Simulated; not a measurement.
# Screening in Bi2Te3 (Tellurobismuthite)

Wanted: ε∞ of Bi2Te3 (Tellurobismuthite) from perturbation theory, a sum over states and the RPA step of G0W0, with cost.

Main program and level: unnamed code; linear response on PBE, plane waves, PAW.

### 1. Starting point

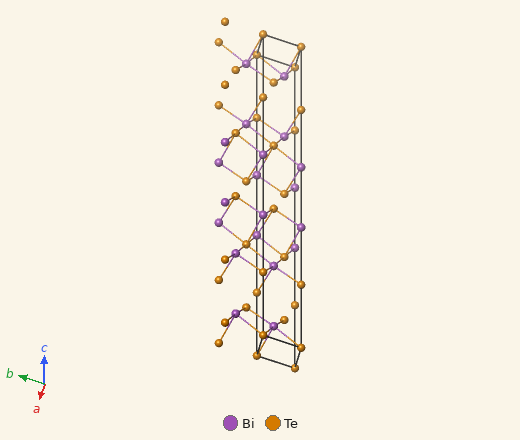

The starting structure, seen from a free direction (bismuth purple, tellurium orange). 1×2×1 cells are drawn. This picture shows the conventional cell, with its axes. Bonds to atoms that aren't drawn are left out. Some periodic images of atoms are drawn too.

The cell and positions come from the Crystallography Open Database and are kept as given unless a step says otherwise. Spin-orbit coupling is left out unless a step names it. The default PAW set here is soft_2. Its files were made with PBE.

### 2. Response to a homogeneous field

The response to a uniform field gives ε∞, a yardstick for the screening that GW builds on its mesh.

This step: dielectric response by perturbation theory, PBE, plane waves, PAW.

input.yaml

```yaml
crystal:
  lattice:
    - [2.193, 1.2661291403, 10.1656666667]
    - [-2.193, 1.2661291403, 10.1656666667]
    - [0.0, -2.5322582807, 10.1656666667]
  atoms:
    - { symbol: Bi, position: [0.4, 0.4, 0.4] }
    - { symbol: Bi, position: [0.6, 0.6, 0.6] }
    - { symbol: Te, position: [0.0, 0.0, 0.0] }
    - { symbol: Te, position: [0.2095, 0.2095, 0.2095] }
    - { symbol: Te, position: [0.7905, 0.7905, 0.7905] }
kpoints:
  mp_grid: { grid: [6, 6, 6] }
hamiltonian:
  xc: pbe
scf:
  occupations: { method: fixed }
dielectric: {}
```

Started as:

```bash
> dft run input.yaml --threads 3 --pin off --max-ram 92160MiB --backend cuda --events-out ev --progress --plain --runs-dir out --devices 1 --max-vram 13GiB  # rebuilt from the run's record
```

Numbers of over 12 decimals in the logs are rounded to 6 here.

The log of the run:

```text
GPUs: using 1 of 1 available (devices: 1).
Engine: dft, x86_64-unknown-linux-gnu
Pseudopotentials: kind: paw
Pseudopotential: Bi, paw, valence charge 15, recommended cutoff 420 eV (normal), Bi.paw
Pseudopotential: Te, paw, valence charge 16, recommended cutoff 420 eV (normal), Te.paw
Functional definition: PBE
  parameter kappa = 0.804
  parameter beta = 0.066725
  exchange = pbe_x(kappa = kappa, mu = beta*pi^2/3)
  correlation = pbe_c(beta = beta)
device memory: the entry about to start is reckoned to put 5.1 GiB on a device that reports 55.2 GiB free (of which the cap on the GPU budget leaves the run 13.0 GiB)
GPU FFT provider: cuFFT
GPU libraries: cuBLAS 13.8.2, cuFFT 12.4.0, cuSOLVER 12.3.4
Crystal: 5 atoms, lattice volume = 169.357 Å³
Basis set: ecut = 420 eV, 3345 PW (Γ), exchange–correlation on 144×144×144 points (8 copies of the dense FFT grid, shifted against one another)
Bands: 47, of which v1, the nominal top of the filled ones, is band 39 counted from 1 (38 counted from 0)
Symmetry: 12 space group operations
k-points: 68 of 216 (irreducible under 2 space group operations, time reversal used)
Non-local potential: Bi, projectors of the file, l = 0: 2, l = 1: 2, l = 2: 2, l = 3: 2
Non-local potential: Te, projectors of the file, l = 0: 2, l = 1: 2, l = 2: 2, l = 3: 2
PAW form: soft (Blöchl's): semilocal exchange-correlation on the pseudo side does not see the compensation charge
PAW one-centre angular grid: Bi, 590 points (default); XC on 64 Gauss nodes
PAW one-centre angular grid: Te, 590 points (default); XC on 64 Gauss nodes
Initial density: superposition of atomic densities (neutral atoms: chi_scale 0, normalization atom), corrected by the library's trained network
Initial wavefunctions: pseudopotential atomic-orbital guess
GPU buffer pool allocated for 373248 grid points (all kernels)
GPU transforms: local potential and band sums: pruned to the plane-wave sphere, on 72×72×72
Functional: x = pbe(κ = 0.804, μ = 0.219515), c = pbe(β = 0.066725)
SCF iter   1: F=—  HF=-45734.110482 eV  |F-HF|=—  |Δ(HF+E_count)|=         —  Δρ=1.03e-3  dr2=2.51e-3  ethr=1.77e-3  ⟨swp⟩=5.1  Hψ=10558  notcnv=0  defer=380
preconditioner: auto → Resta (q_TF=auto, 2.398 Å⁻¹)  ε∞=4.2  [insulator: Δε(μ)=0.295 eV  Ē_g=8.428 eV  n_scr=42 (ndim 8)  ℏωp=15.1 eV  f_vac=0.015  ε∞_Penn≈4.2]
SCF iter   2: F=—  HF=-45734.107794 eV  |F-HF|=—  |Δ(HF+E_count)|=   2.69e-3  Δρ=5.37e-4  dr2=5.41e-4  ethr=3.22e-6  ⟨swp⟩=2.9  Hψ=6770  notcnv=0  defer=404
SCF iter   3: F=—  HF=-45734.108059 eV  |F-HF|=—  |Δ(HF+E_count)|=   2.64e-4  Δρ=2.35e-4  dr2=1.28e-4  ethr=6.94e-7  ⟨swp⟩=2.0  Hψ=4801  notcnv=0  defer=405
SCF iter   4: F=—  HF=-45734.108016 eV  |F-HF|=—  |Δ(HF+E_count)|=   4.25e-5  Δρ=8.86e-5  dr2=3.48e-5  ethr=1.64e-7  ⟨swp⟩=2.0  Hψ=3693  notcnv=0  defer=359
SCF iter   5: F=—  HF=-45734.108021 eV  |F-HF|=—  |Δ(HF+E_count)|=   4.88e-6  Δρ=4.61e-5  dr2=5.16e-6  ethr=4.47e-8  ⟨swp⟩=2.1  Hψ=3755  notcnv=0  defer=245
SCF iter   6: F=—  HF=-45734.108669 eV  |F-HF|=—  |Δ(HF+E_count)|=   6.48e-4  Δρ=1.01e-5  dr2=2.08e-7  ethr=6.62e-9  ⟨swp⟩=3.0  Hψ=5673  notcnv=0  defer=218
SCF iter   7: F=—  HF=-45734.108669 eV  |F-HF|=—  |Δ(HF+E_count)|=   3.07e-7  Δρ=2.64e-6  dr2=1.40e-8  ethr=2.67e-10  ⟨swp⟩=2.0  Hψ=4546  notcnv=0  defer=218
SCF iter   8: F=—  HF=-45734.108669 eV  |F-HF|=—  |Δ(HF+E_count)|=   5.60e-9  Δρ=1.15e-6  dr2=2.31e-9  ethr=1.79e-11  ⟨swp⟩=3.0  Hψ=5711  notcnv=0  defer=218
SCF iter   9: F=—  HF=-45734.108669 eV  |F-HF|=—  |Δ(HF+E_count)|=   1.62e-9  Δρ=3.16e-7  dr2=1.58e-10  ethr=2.96e-12  ⟨swp⟩=3.0  Hψ=5711  notcnv=0  defer=218
SCF iter  10: F=-45734.108669 eV  HF=-45734.108669 eV  |F-HF|=0.00e0  |Δ(HF+E_count)|=  2.18e-11  Δρ=5.15e-8  dr2=5.03e-12  ethr=1.00e-12  ⟨swp⟩=11.4  Hψ=13578  notcnv=0
SCF 1 converged in 10 iterations: F = -45734.108669 eV  dr2 = 5.03e-12
  greatest PAW one-centre occupation: 0.998 electrons in one spin orbital (limit 2), on the Te atom at site 4 (counted from 0), in its partial waves of l = 2
the response reads at least the filled bands of the reference SCF and the lowest empty band at each k-point, and that SCF's band table does not vouch for those bands. The notice of the band table in this run's record says why
device memory: the entry about to start is reckoned to put 1.3 GiB on a device that reports 57.4 GiB free (of which the cap on the GPU budget leaves the run 12.8 GiB)
NSCF: frozen V_eff on 1 k-points
device memory: the entry about to start is reckoned to put 1.3 GiB on a device that reports 56.1 GiB free (of which the cap on the GPU budget leaves the run 12.8 GiB)
NSCF: frozen V_eff on 1 k-points
device memory: the entry about to start is reckoned to put 1.3 GiB on a device that reports 55.8 GiB free (of which the cap on the GPU budget leaves the run 12.8 GiB)
NSCF: frozen V_eff on 1 k-points
device memory: the entry about to start is reckoned to put 1.3 GiB on a device that reports 55.1 GiB free (of which the cap on the GPU budget leaves the run 12.8 GiB)
NSCF: frozen V_eff on 1 k-points
device memory: the entry about to start is reckoned to put 1.3 GiB on a device that reports 53.1 GiB free (of which the cap on the GPU budget leaves the run 12.8 GiB)
NSCF: frozen V_eff on 1 k-points
device memory: the entry about to start is reckoned to put 0.1 GiB (of the 0.4 GiB reckoned in all, the device holds 0.3 GiB already) on a device that reports 53.1 GiB free (of which the cap on the GPU budget leaves the run 12.8 GiB)
device memory: the entry about to start is reckoned to put 5.2 GiB (of the 5.5 GiB reckoned in all, the device holds 0.3 GiB already) on a device that reports 53.1 GiB free (of which the cap on the GPU budget leaves the run 12.8 GiB)
DFPT response loops at Γ: preconditioner auto → Resta (q_TF=auto, 2.398 Å⁻¹)  ε∞=14.3 (no band partly filled); β = 1.00, the filter's whole step (`scf.mixing.beta` (0.50) is not read by the response loops at its default; to damp them type it under 1.00, their step now; it binds the ground state too); Broyden in place of MSR1
── the response to a field inside a basis, on 12×12×12 k-points: an SCF that follows is theirs, and a resumed run solves both again ──
device memory: the entry about to start is reckoned to put 1.7 GiB on a device that reports 51.6 GiB free (of which the cap on the GPU budget leaves the run 12.8 GiB)
GPU FFT provider: cuFFT
GPU libraries: cuBLAS 13.8.2, cuFFT 12.4.0, cuSOLVER 12.3.4
Bands: 40, of which v1, the nominal top of the filled ones, is band 39 counted from 1 (38 counted from 0)
k-points: 182
Initial density: handed on by an earlier stage of this run
Initial wavefunctions: pseudopotential atomic-orbital guess (no wavefunctions were taken with the density)
GPU buffer pool allocated for 373248 grid points (all kernels)
GPU transforms: band sums: pruned to the plane-wave sphere, on 72×72×72
Eigensolver: Dense (182 Hₖ)
SCF iter   1: F=—  HF=-45733.964867 eV  |F-HF|=—  |Δ(HF+E_count)|=         —  Δρ=2.53e-4  dr2=1.61e-4  ethr=1.00e-1
preconditioner: auto → Resta (q_TF=auto, 2.398 Å⁻¹)  ε∞=6.2  [insulator: Δε(μ)=0.295 eV  Ē_g=6.590 eV  n_scr=42 (ndim 8)  ℏωp=15.1 eV  f_vac=0.015  ε∞_Penn≈6.2]
SCF iter   2: F=—  HF=-45733.964855 eV  |F-HF|=—  |Δ(HF+E_count)|=   1.19e-5  Δρ=1.36e-4  dr2=3.77e-5  ethr=2.06e-7
SCF iter   3: F=—  HF=-45733.964855 eV  |F-HF|=—  |Δ(HF+E_count)|=   2.71e-7  Δρ=4.15e-5  dr2=9.24e-6  ethr=4.84e-8
SCF iter   4: F=—  HF=-45733.964855 eV  |F-HF|=—  |Δ(HF+E_count)|=   3.48e-7  Δρ=1.37e-5  dr2=5.53e-7  ethr=1.18e-8
SCF iter   5: F=-45733.964855 eV  HF=-45733.964855 eV  |F-HF|=1.93e-8  |Δ(HF+E_count)|=   2.14e-7  Δρ=4.08e-6  dr2=4.53e-8  ethr=7.09e-10
SCF 1 converged in 5 iterations: F = -45733.964855 eV  dr2 = 4.53e-8
  greatest PAW one-centre occupation: 0.998 electrons in one spin orbital (limit 2), on the Te atom at site 3 (counted from 0), in its partial waves of l = 2
device memory: the entry about to start is reckoned to put 0.1 GiB (of the 0.8 GiB reckoned in all, the device holds 0.7 GiB already) on a device that reports 52.8 GiB free (of which the cap on the GPU budget leaves the run 12.2 GiB)
device memory: the entry about to start is reckoned to put 10.5 GiB on a device that reports 53.0 GiB free (of which the cap on the GPU budget leaves the run 12.1 GiB)
DFPT response loops at Γ: preconditioner auto → Resta (q_TF=auto, 2.398 Å⁻¹)  ε∞=14.4 (no band partly filled); β = 1.00, the filter's whole step (`scf.mixing.beta` (0.50) is not read by the response loops at its default; to damp them type it under 1.00, their step now; it binds the ground state too); Broyden in place of MSR1
SCF converged after 10 iterations
Free energy (F): -45734.108669 eV
Harris-Foulkes:  -45734.108669 eV  (|F-HF|=0.00e0)
Internal energy: -45734.108669 eV  (E = F + TS)
E sigma→0 (E₀):  -45734.108669 eV
Fermi energy:    9.317626 eV
--- Per-component energies (eV) ---
  E_band       = -991.203434
  E_kinetic    = 1144.356789
  E_local      = -6864.286578  (includes V_loc(G=0)·N_el)
  E_nonlocal   = 191.558718
  E_hartree    = 3425.224259
  E_xc         = -676.520981
  E_vxc        = -601.947952  (∫ρ·V_xc dr)
  E_paw        = -35312.415744  (= ΣΔE_a)
  E_vpaw       = -1711.331443  (= ΣTr[D̂ρ^β])
  E_aug_tail   = -0.001460  (compensation charges beyond the density's cutoff)
  E_ewald      = -7642.023672
  E_smearing   = -0.000000  (= −TS)
  E_closure    = 0.000000  (closes the sum)
  Σ components = -45734.108669   (vs F -45734.108669, Δ=0.00e0)
--- Band table (eV; the first three rows and the last of 68) ---
  k-point 0: bands = [... 35 lower, 7.6100, 8.4485, 8.4485, 9.3176, 9.6096, 9.9687, 9.9687, 11.2879, ... 4 higher]
  k-point 1: bands = [... 35 lower, 7.8743, 8.2304, 8.3334, 8.7676, 10.4825, 10.6847, 10.8197, 11.3400, ... 4 higher]
  k-point 2: bands = [... 35 lower, 6.7631, 7.9078, 8.3819, 8.7047, 10.1797, 10.5792, 11.1348, 12.0572, ... 4 higher]
  k-point 67: bands = [... 35 lower, 7.9047, 8.1573, 8.1573, 8.8751, 10.1606, 10.4508, 10.4508, 10.9608, ... 4 higher]
--- Dielectric response (ions clamped): 3 representative field directions + reference, inside a basis on a mesh of 1728 k-points (Σ response iterations 18) ---
  ε∞ (high-frequency dielectric tensor):
       41.743282     0.000000    -0.000000
        0.000000    41.743282     0.000000
       -0.000000     0.000000    33.581769
  Born effective charges Z* (e; rows j = field, columns β = displacement):
    site 0:
         7.86066    0.00000   -0.00000
         0.00000    7.86066    0.00000
        -0.00000    0.00000    4.43057
    site 1:
         7.86066    0.00000   -0.00000
         0.00000    7.86066    0.00000
        -0.00000    0.00000    4.43057
    site 2:
        -6.64371   -0.00000    0.00000
        -0.00000   -6.64371   -0.00000
         0.00000   -0.00000   -6.09529
    site 3:
        -4.53880   -0.00000    0.00000
        -0.00000   -4.53880   -0.00000
         0.00000   -0.00000   -1.38293
    site 4:
        -4.53880   -0.00000    0.00000
        -0.00000   -4.53880   -0.00000
         0.00000   -0.00000   -1.38293
  Z* charge neutrality: 2.120e-2 e pre-enforcement
  solved inside a basis spanned on kpoints, on 12×12×12 k-points transformed towards the longest dipole: ε∞ is read to err by 2.5e-1, Z* by 6.8e-2 e (field_mesh: kpoints solves on kpoints); Z* is corrected for what the basis lacks
```

The job ended after 2.2 min (1 × NVIDIA H100 80GB HBM3 (shared by 6 runs) with 3 threads of AMD EPYC 7R13 (Zen 3), shared host; peak memory 6.4 GiB; 4.8 min of CPU time).

In the SCF lines HF is the Harris–Foulkes energy and dr2 the Hartree energy of the density residual, in eV; the loop may stop once dr2 is under the threshold and the program's other checks hold. Hψ counts applications of the Hamiltonian.

This step gave:

* stated error of ε∞: 0.25

One over ε∞ averages 0.03, well under the quarter of exact exchange in PBE0, which by this rule of thumb may open the gap too far.

High-frequency dielectric tensor:

```
41.74  0.00  0.00
 0.00 41.74  0.00
 0.00  0.00 33.58
```

Born effective charge (e), principal values of the symmetric part by kind of site:

| atom | atoms with these values | low | middle | high | mean |
| --- | --- | --- | --- | --- | --- |
| Bi1 | 2 | 4.43 | 7.86 | 7.86 | 6.72 |
| Te3 | 1 | -6.64 | -6.64 | -6.10 | -6.46 |
| Te4 | 2 | -4.54 | -4.54 | -1.38 | -3.49 |

In full for Te3:

```
-6.64  0.00  0.00
 0.00 -6.64  0.00
 0.00  0.00 -6.10
```

### 3. Independent-particle spectrum

The independent-particle spectrum shows where the oscillator strength lies, before excitons and local fields.

This step: independent-particle optics on PBE, plane waves, PAW.

Edit input.yaml of step 2 so:

```diff
@@ -17,2 +17,4 @@
   occupations: { method: fixed }
-dielectric: {}
+  n_extra_bands: 116
+output:
+  optics: { e_range: [0, 25], de: 0.1, sigma: 0.2 }
```

The log of the run:

```text
basis.fft_grid_basis auto: the FFT boxes are laid along the combinations [[1, 0, -1], [0, 1, -1], [0, 0, 1]] of the cell's own vectors, 4.386, 4.386 and 10.476 Å long. The dense box has 30×30×72 points. Along the cell's own vectors, as sized, it would have 72×72×72, 5.76 times as many. Of the 12 symmetry operations that the crystal satisfies within crystal.symmetry.tolerance (time reversal apart; of a slab, those tha [...]
[...]
GPUs: using 1 of 1 available (devices: 1).
[...]
GPU FFT provider: cuFFT
GPU libraries: cuBLAS 13.8.2, cuFFT 12.4.0, cuSOLVER 12.3.4
Crystal: 5 atoms, lattice volume = 169.357 Å³
Basis set: ecut = 420 eV, 3345 PW (Γ), FFT grids on a1−a3, a2−a3, a3
Bands: 155, of which v1, the nominal top of the filled ones, is band 39 counted from 1 (38 counted from 0)
Symmetry: 12 space group operations
[...]
k-points: 32 of 216
[...]
GPU buffer pool allocated for 64800 grid points (all kernels)
[...]
SCF iter   1: F=—  HF=-45734.109097 eV  |F-HF|=—  |Δ(HF+E_count)|=         —  Δρ=1.02e-3  dr2=2.72e-3  ethr=1.77e-3  ⟨swp⟩=4.0  Hψ=16635  notcnv=0  defer=3520
[...]
SCF iter  10: F=-45734.108693 eV  HF=-45734.108693 eV  |F-HF|=7.28e-12  |Δ(HF+E_count)|=  1.67e-10  Δρ=6.79e-8  dr2=8.34e-12  ethr=1.00e-12  ⟨swp⟩=18.3  Hψ=56071  notcnv=0
SCF 1 converged in 10 iterations: F = -45734.108693 eV  dr2 = 8.34e-12
[...]
Optics k sum: 0 of 32 k-points
Optics k sum: 2 of 32 k-points
[...]
Optics k sum: 32 of 32 k-points
[...]
SCF converged after 10 iterations
Free energy (F): -45734.108693 eV
[...]
Internal energy: -45734.108693 eV  (E = F + TS)
E sigma→0 (E₀):  -45734.108693 eV
Fermi energy:    9.317631 eV
[...]
--- Band table (eV; the first three rows and the last of 32) ---
  k-point 0: bands = [... 35 lower, 7.6100, 8.4485, 8.4485, 9.3176, 9.6096, 9.9687, 9.9687, 11.2879, ... 112 higher]
  k-point 1: bands = [... 35 lower, 7.8743, 8.2304, 8.3334, 8.7676, 10.4825, 10.6847, 10.8197, 11.3400, ... 112 higher]
  k-point 2: bands = [... 35 lower, 6.7631, 7.9078, 8.3819, 8.7047, 10.1798, 10.5792, 11.1348, 12.0572, ... 112 higher]
  k-point 31: bands = [... 35 lower, 7.9047, 8.1573, 8.1573, 8.8751, 10.1606, 10.4508, 10.4508, 10.9608, ... 112 higher]
```

Elapsed: 5.5 min, on 1 × NVIDIA H100 80GB HBM3 (shared by 6 runs) with 3 threads; peak memory 2.5 GiB.

This step gave:

- ε∞ without local fields (xx, yy, zz): 43.49, 43.49, 41.32
- electrons in the f-sum (xx, yy, zz): 75.19, 75.19, 75.52
- bands in the explicit sum (the static value is completed to all bands): 155

The sum gives ε∞ = 43.49 and 41.32 without local fields.

The ε₂ has structure finer than the step of the table below, so its rows give means over 2.5 eV, whole bins alone (the curve runs from 0 to 25 eV). Peaks (eV: height): xx=yy 1.60: 96.4; zz 1.80: 105.

Independent particles, no local fields, Gaussian width 0.2 eV. The ε₂ by photon energy; means over each step:

| photon energy (eV) | xx=yy | zz |
| --- | --- | --- |
| 2.5 | 33.8 | 37.9 |
| 5.0 | 2.79 | 1.84 |
| 7.5 | 4.44 | 4.20 |
| 10.0 | 1.36 | 1.30 |
| 12.5 | 0.795 | 0.764 |
| 15.0 | 0.509 | 0.486 |
| 17.5 | 0.215 | 0.203 |
| 20.0 | 0.138 | 0.121 |
| 22.5 | 0.0965 | 0.0947 |

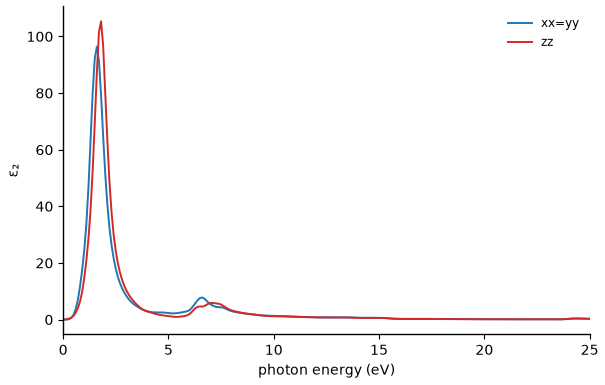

ε₂, plotted against photon energy.

(Continued in part 2 of 2.)

[Paths, hosts, dates, memory and timing lines, banners, echoed tables and standing remarks are left out of the program output.]

[Logs are printed without paths, hosts, clocks, repeated set-up lines and the standing remarks that a program may print on its own settings, such as how far it seeks lower states.]

[Runs of the session that timed out or met a known fault of the program may be left out.]

[Cells called generated may have been cut or substituted from an entry of the Crystallography Open Database or the Materials Project.]

[Hosts, paths, dates, database ids (printed as entryN), source tags and the programs' standing remarks are cut or masked in the printed files.]
